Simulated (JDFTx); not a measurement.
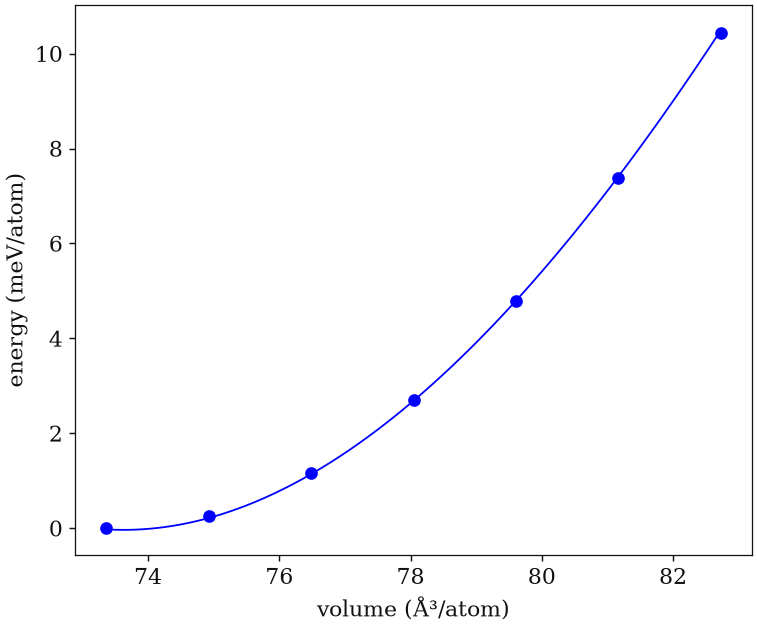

Method: plane-wave DFT, no spin polarisation; energies at scaled volumes of the given cell, shape and fractions fixed, counted from the fit's minimum, third-order Birch-Murnaghan fit (JDFTx 1.7.0 (patched build)). Level: PBE.

- k mesh: 7×7×7
- occupations: Fermi–Dirac
- smearing width: 0.05 eV
- potentials: PseudoDojo SR PBE 0.5 standard
- wave cutoff: 1007 eV
- density cutoff: 4027 eV

Cell as given: a = 4.797 Å, b = 4.797 Å, c = 4.797 Å, α = 60.00°, β = 60.00°, γ = 60.00°; 1 atom.

Energy against volume for K, space group Fm-3m (No. 225).

A third-order Birch–Murnaghan fit gives V0 = 73.63 Å³/atom, B0 = 3.6 GPa and B′ = 3.7. The energy rises from 0.01 meV/atom at volume 73.36 Å³/atom to 10.43 meV/atom at 82.73 Å³/atom.

Keep in mind: the fit and the printed pressures don't fully agree, or the minimum lies near the end of the range.
